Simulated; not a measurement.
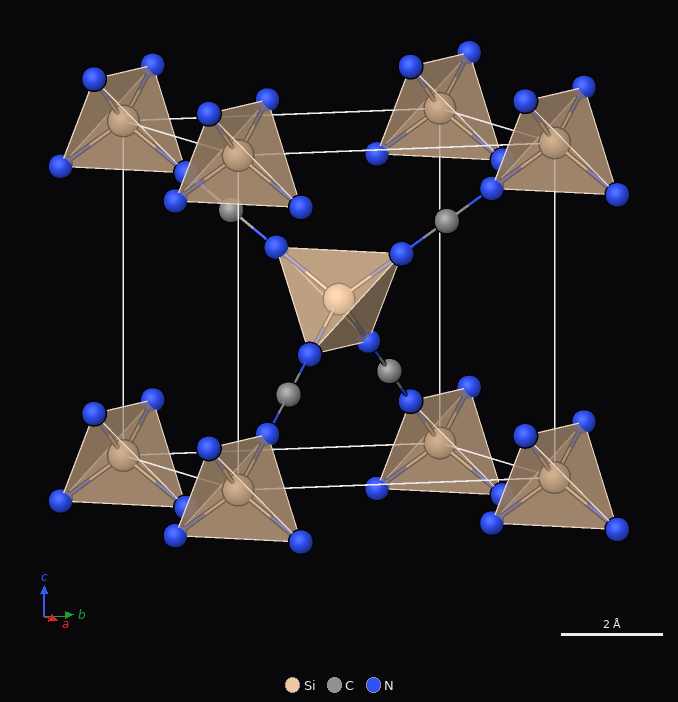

*The structure (polyhedral view of the cell of the calculation, seen slightly off an axis; polyhedra are completed across the faces of the cell). An atom can appear more than once, as a periodic image.*

# Single-point calculation of SiC$_{2}$N$_{4}$

SiC$_{2}$N$_{4}$ (Pn-3m, 14 atoms in the cell), computed with DFT PBEsol, scalar-relativistic, plane waves, PAW, no spin polarisation.

The structure derives from a Materials Project entry. Figures and captions count atoms from 1; the log counts them from 0 in places.

**Input**
```yaml
crystal:
  lattice:
    - [6.684378, 0.0, 0.0]
    - [0.0, 6.684378, 0.0]
    - [0.0, 0.0, 6.684378]
  atoms:
    - { symbol: Si, position: [0.5, 0.5, 0.5] }
    - { symbol: Si, position: [0.0, 0.0, 0.0] }
    - { symbol: C, position: [0.75, 0.25, 0.25] }
    - { symbol: C, position: [0.25, 0.25, 0.75] }
    - { symbol: C, position: [0.75, 0.75, 0.75] }
    - { symbol: C, position: [0.25, 0.75, 0.25] }
    - { symbol: "N", position: [0.145541, 0.854459, 0.145541] }
    - { symbol: "N", position: [0.645541, 0.645541, 0.645541] }
    - { symbol: "N", position: [0.854459, 0.854459, 0.854459] }
    - { symbol: "N", position: [0.354459, 0.645541, 0.354459] }
    - { symbol: "N", position: [0.354459, 0.354459, 0.645541] }
    - { symbol: "N", position: [0.645541, 0.354459, 0.354459] }
    - { symbol: "N", position: [0.145541, 0.145541, 0.854459] }
    - { symbol: "N", position: [0.854459, 0.145541, 0.145541] }
basis:
  ecutwfc: 420
kpoints:
  mp_grid: { grid: [4, 4, 4] }
hamiltonian:
  xc: pbesol
scf:
  occupations: { method: gaussian, width: 0.1 }
output:
  forces: true
  stress: true
  eigenvalues: true
```

Machine: 4 threads of Intel Xeon (Granite Rapids), 96 GiB of memory available, shared host.

Launch command:
```bash
dft run input.yaml --threads 4 --pin off --max-ram 10240MiB --backend cpu --events-out ev --progress --plain --runs-dir out
```

**The program's output**
```
Engine: dft, x86_64-unknown-linux-gnu
Pseudopotentials: kind: paw
Pseudopotential: Si, paw, valence charge 4, recommended cutoff 420 eV (normal), Si.paw
Pseudopotential: C, paw, valence charge 4, recommended cutoff 420 eV (normal), C.paw
Pseudopotential: N, paw, valence charge 5, recommended cutoff 420 eV (normal), N.paw
Functional definition: PBEsol
  exchange = pbesol_x
  correlation = pbesol_c
Crystal: 14 atoms, lattice volume = 298.664 Å³
Basis set: ecut = 420 eV, 5743 PW (Γ), exchange–correlation on 90×90×90 points (8 copies of the dense FFT grid, shifted against one another)
Bands: 46, of which v1, the nominal top of the filled ones, is band 32 counted from 1 (31 counted from 0)
Symmetry: 48 space group operations
Space group: Pn-3m (ITA 224), of the structure as read, at distance tolerance 6.7e-5 Å
k-points: 10 of 64
Non-local potential: Si, projectors of the file, l = 0: 2, l = 1: 2, l = 2: 2
Non-local potential: C, projectors of the file, l = 0: 2, l = 1: 2, l = 2: 1
Non-local potential: N, projectors of the file, l = 0: 2, l = 1: 2, l = 2: 1
PAW form: soft (Blöchl's): semilocal exchange-correlation on the pseudo side does not see the compensation charge
PAW frozen core: Si, regenerated for the run's functional, and the local potential with it (the file was generated under x = pbe(κ = 0.804, μ = 0.2195149727645171), c = pbe(β = 0.06672455060314922))
PAW frozen core: C, regenerated for the run's functional, and the local potential with it (the file was generated under x = pbe(κ = 0.804, μ = 0.2195149727645171), c = pbe(β = 0.06672455060314922))
PAW frozen core: N, regenerated for the run's functional, and the local potential with it (the file was generated under x = pbe(κ = 0.804, μ = 0.2195149727645171), c = pbe(β = 0.06672455060314922))
PAW one-centre angular grid: Si, 110 points (default); XC on 64 Gauss nodes
PAW one-centre angular grid: C, 110 points (default); XC on 64 Gauss nodes
PAW one-centre angular grid: N, 110 points (default); XC on 64 Gauss nodes
Initial density: superposition of atomic densities (neutral atoms: chi_scale 0, normalization atom), corrected by the library's trained network
Initial wavefunctions: pseudopotential atomic-orbital guess
Functional: x = pbesol(κ = 0.804, μ = 0.12345679012345678), c = pbesol(β = 0.046)
SCF iter   1: F=—  HF=-5260.419546 eV  |F-HF|=—  |Δ(HF+E_count)|=         —  Δρ=6.45e-3  dr2=1.14e-1  ethr=1.77e-3  ⟨swp⟩=10.3  Hψ=2566  notcnv=0
preconditioner: auto → Resta (q_TF=auto, 2.111 Å⁻¹)  ε∞=2.5  [insulator: Δε(μ)=4.109 eV  Ē_g=14.068 eV  σ=0.100 eV  W_gap=1.00  n_scr=56 (ndim 8)  ℏωp=17.2 eV  f_vac=0.396  D(μ)=0.00/eV (n_scr^D=0)  ε∞_Penn≈2.5  vacuum switching on, ρ_ref=1.4e-2 e/Å³]
SCF iter   2: F=—  HF=-5260.395549 eV  |F-HF|=—  |Δ(HF+E_count)|=   2.40e-2  Δρ=2.05e-3  dr2=1.23e-2  ethr=1.79e-4  ⟨swp⟩=2.0  Hψ=818  notcnv=0  defer=78
SCF iter   3: F=—  HF=-5260.394657 eV  |F-HF|=—  |Δ(HF+E_count)|=   8.92e-4  Δρ=9.11e-4  dr2=1.59e-3  ethr=1.92e-5  ⟨swp⟩=2.0  Hψ=610  notcnv=0  defer=25
automatic band count: iteration 3 solves 40 bands in place of 46: the levels show a gap, and the empty bands left out lie too high to hold charge; the band table lists the bands solved (type scf.n_extra_bands for more)
SCF iter   4: F=—  HF=-5260.395406 eV  |F-HF|=—  |Δ(HF+E_count)|=   7.49e-4  Δρ=3.21e-4  dr2=1.78e-4  ethr=2.48e-6  ⟨swp⟩=3.0  Hψ=804  notcnv=0  defer=25
SCF iter   5: F=—  HF=-5260.395616 eV  |F-HF|=—  |Δ(HF+E_count)|=   2.10e-4  Δρ=5.85e-5  dr2=2.41e-5  ethr=2.77e-7  ⟨swp⟩=2.0  Hψ=606  notcnv=0  defer=25
SCF iter   6: F=—  HF=-5260.395536 eV  |F-HF|=—  |Δ(HF+E_count)|=   7.98e-5  Δρ=1.62e-5  dr2=7.03e-7  ethr=3.76e-8  ⟨swp⟩=2.0  Hψ=587  notcnv=0  defer=25
SCF iter   7: F=—  HF=-5260.395537 eV  |F-HF|=—  |Δ(HF+E_count)|=   9.47e-7  Δρ=4.30e-6  dr2=1.25e-7  ethr=1.56e-10  ⟨swp⟩=12.9  Hψ=2130  notcnv=0
SCF iter   8: F=-5260.395537 eV  HF=-5260.395537 eV  |F-HF|=1.10e-10  |Δ(HF+E_count)|=   2.82e-8  Δρ=3.45e-7  dr2=2.82e-10  ethr=1.56e-10  ⟨swp⟩=4.8  Hψ=1392  notcnv=0
SCF 1 converged in 8 iterations: F = -5260.395537 eV  dr2 = 2.82e-10
  greatest PAW one-centre occupation: 0.798 electrons in one spin orbital (limit 2), on the N atom at site 13 (counted from 0), in its partial waves of l = 0
SCF converged after 8 iterations
Free energy (F): -5260.395537 eV
Harris-Foulkes:  -5260.395537 eV  (|F-HF|=1.10e-10)
Internal energy: -5260.395537 eV  (E = F + TS)
E sigma→0 (E₀):  -5260.395537 eV
Fermi energy:    1.215403 eV
--- Per-component energies (eV) ---
  E_band       = -556.165972
  E_kinetic    = 1498.596800
  E_local      = -5001.556654  (includes V_loc(G=0)·N_el)
  E_nonlocal   = 530.570657
  E_hartree    = 1765.351997
  E_xc         = -761.984138
  E_vxc        = -919.131048  (∫ρ·V_xc dr)
  E_paw        = -2367.727351  (= ΣΔE_a)
  E_vpaw       = -195.351132  (= ΣTr[D̂ρ^β])
  E_aug_tail   = 0.000845  (compensation charges beyond the density's cutoff)
  E_ewald      = -924.020008
  E_core_change = 0.372314  (= ΣΔE_core)
  E_smearing   = -0.000000  (= −TS)
  E_closure    = 0.000000  (closes the sum)
  Σ components = -5260.395537   (vs F -5260.395537, Δ=0.00e0)
--- Forces (eV/Å), atoms counted from 1 ---
  atom   1  Si     0.00000000    -0.00000000     0.00000000
  atom   2  Si     0.00000000    -0.00000000     0.00000000
  atom   3  C      0.00000000    -0.00000000     0.00000000
  atom   4  C      0.00000000    -0.00000000     0.00000000
  atom   5  C      0.00000000    -0.00000000     0.00000000
  atom   6  C      0.00000000     0.00000000    -0.00000000
  atom   7  N      0.06124516    -0.06124516     0.06124516
  atom   8  N      0.06124516     0.06124516     0.06124516
  atom   9  N     -0.06124516    -0.06124516    -0.06124516
  atom  10  N     -0.06124516     0.06124516    -0.06124516
  atom  11  N     -0.06124516    -0.06124516     0.06124516
  atom  12  N      0.06124516    -0.06124516    -0.06124516
  atom  13  N      0.06124516     0.06124516    -0.06124516
  atom  14  N     -0.06124516     0.06124516     0.06124516
  max |Σ_I F_I| component: 4.16e-17 eV/Å
--- Stress (GPa, compression-positive) ---
       -0.812453      -0.000000       0.000000
        0.000000      -0.812453       0.000000
        0.000000       0.000000      -0.812453
  P = ⅓ Tr σ = -0.8125 GPa (-8.125 kbar)
--- Band table (eV; the first three rows and the last of 10) ---
  k-point 0: bands = ["-19.0954", "-18.6903", "-18.6903", "-18.6903", "-17.6820", "-16.9167", "-16.9167", "-16.9167", "-12.5207", "-11.3615", "-9.1079", "-9.1079", "-9.1079", "-8.2049", "-8.2049", "-8.2049", "-5.7364", "-5.7364", "-5.4420", "-5.4420", "-5.4420", "-5.1210", "-5.1210", "-5.1210", "-2.6021", "-2.6021", "-2.6021", "-2.4015", "-2.4015", "-0.8872", "-0.8872", "-0.8872", "3.4771", "3.4771", "3.4771", "3.7178", "4.4928", "4.4928", "6.5522", "6.5522"]
  k-point 1: bands = ["-19.0521", "-18.7756", "-18.6902", "-18.6902", "-17.5507", "-17.0208", "-16.9169", "-16.9169", "-12.3716", "-11.5687", "-9.1180", "-9.1180", "-8.9296", "-8.3062", "-8.1862", "-8.1862", "-5.7037", "-5.6647", "-5.4963", "-5.4369", "-5.4369", "-5.2371", "-5.1765", "-5.1765", "-2.5602", "-2.4165", "-2.4155", "-2.4155", "-2.1800", "-1.1259", "-1.0953", "-1.0953", "3.5280", "3.7326", "3.7326", "4.0473", "4.2582", "4.8043", "5.9074", "6.0078"]
  k-point 2: bands = ["-18.9319", "-18.9319", "-18.6902", "-18.6902", "-17.2748", "-17.2748", "-16.9170", "-16.9170", "-11.9954", "-11.9954", "-9.1279", "-9.1279", "-8.5833", "-8.5833", "-8.1674", "-8.1674", "-5.6109", "-5.6109", "-5.4714", "-5.4714", "-5.4286", "-5.4286", "-5.2326", "-5.2326", "-2.4749", "-2.4749", "-2.1579", "-2.1579", "-1.6614", "-1.6614", "-1.3728", "-1.3728", "3.8208", "3.8208", "4.0651", "4.0651", "4.8358", "4.8358", "5.5266", "5.5266"]
  k-point 9: bands = ["-19.0824", "-18.6946", "-18.6946", "-18.6946", "-17.6856", "-16.9166", "-16.9166", "-16.9166", "-12.5187", "-11.3640", "-9.1054", "-9.1054", "-9.1054", "-8.2190", "-8.2190", "-8.2190", "-5.5859", "-5.5859", "-5.5859", "-5.5857", "-5.5857", "-5.0764", "-5.0764", "-5.0764", "-2.5257", "-2.5257", "-2.5257", "-2.4168", "-2.4168", "-0.9079", "-0.9079", "-0.9079", "3.3757", "3.3757", "3.3757", "4.5052", "4.5052", "5.9270", "5.9270", "5.9270"]
```

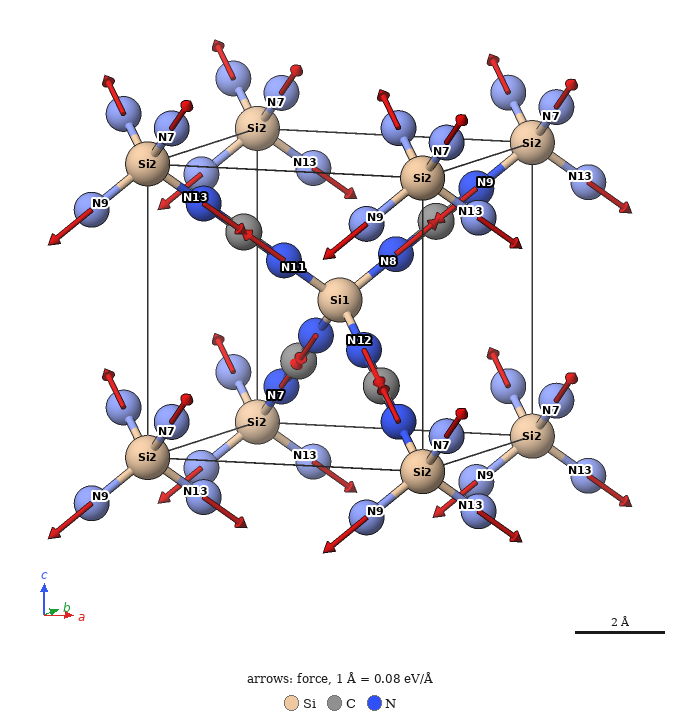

*Forces on the atoms as red arrows (ball-and-stick view of the cell of the calculation, seen slightly off an axis; neighbours outside the cell are drawn fainter; atoms are numbered from 1 in the order of the input).*

The largest act on all 8 N atoms (0.11 eV/Å). The geometry is not a stationary point of this energy.

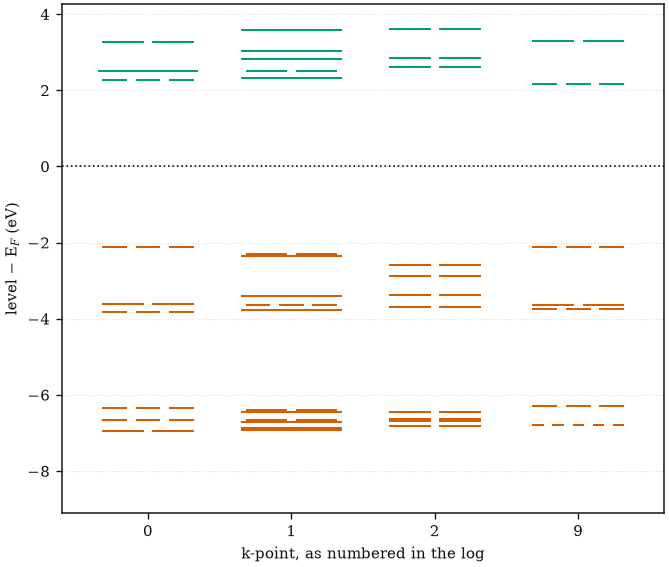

*Kohn–Sham levels near the Fermi level (dotted) at the few k-points that the log prints; levels within 0.02 eV of each other stand side by side.*

Among these points the highest filled and lowest empty levels are 4.26 eV apart; the gap on the full mesh, 4.21 eV, has an edge at a point that isn't printed.

**Summary**

| quantity | value |
| --- | --- |
| outcome | converged |
| space group (tolerance 0.01 Å) | Pn-3m (224) |
| electrons treated | 64 |
| free energy | −5260.3955 eV |
| Fermi energy | 1.215 eV |
| gap on the k-point mesh | 4.21 eV |
| pressure | −0.81 GPa |
| largest force (length of the vector) | 0.106 eV/Å |
| wall time | 1.9 s (CPU time 6.6 s) |
| peak memory | 0.74 GiB |
